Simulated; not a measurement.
# Cu₂As seen along its three axes

Cu₂As, tetragonal, space group P4/nmm (No. 129), with a = 3.781 Å and c = 5.870 Å. Cell and atoms were relaxed with r²SCAN.

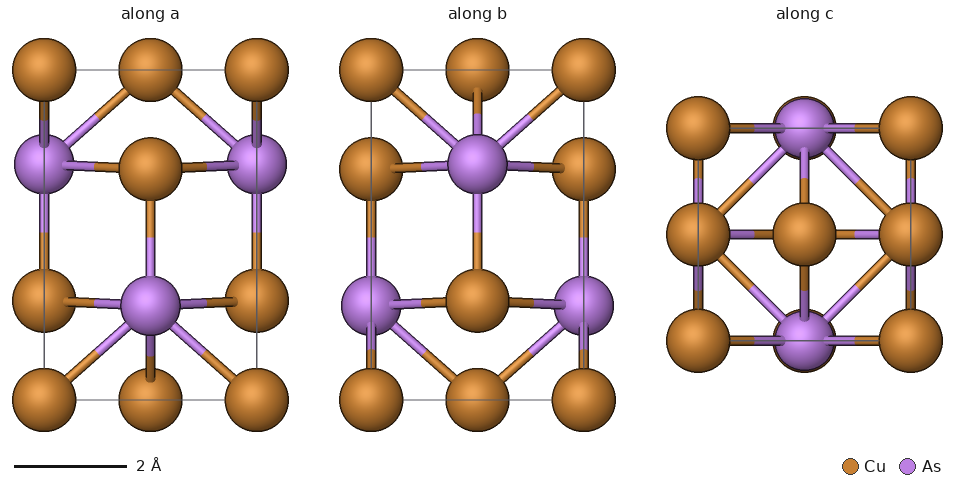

Down c the outline of the cell is a square, 3.78 Å on a side. The other two views show the cell's height c = 5.87 Å.

Atoms that lie behind one another merge in such a view: the 18 balls drawn show at 12 places down a, 12 places down b and 9 places down c.

Whether Cu₂As takes this structure at room conditions isn't tested here.

Cost of the run (cell relaxation, r2SCAN, Cu2As, 6 atoms, k-mesh 10×10×7, cutoff 500 eV): 69 s of wall time on 4 threads of Arm Neoverse V1, shared host.
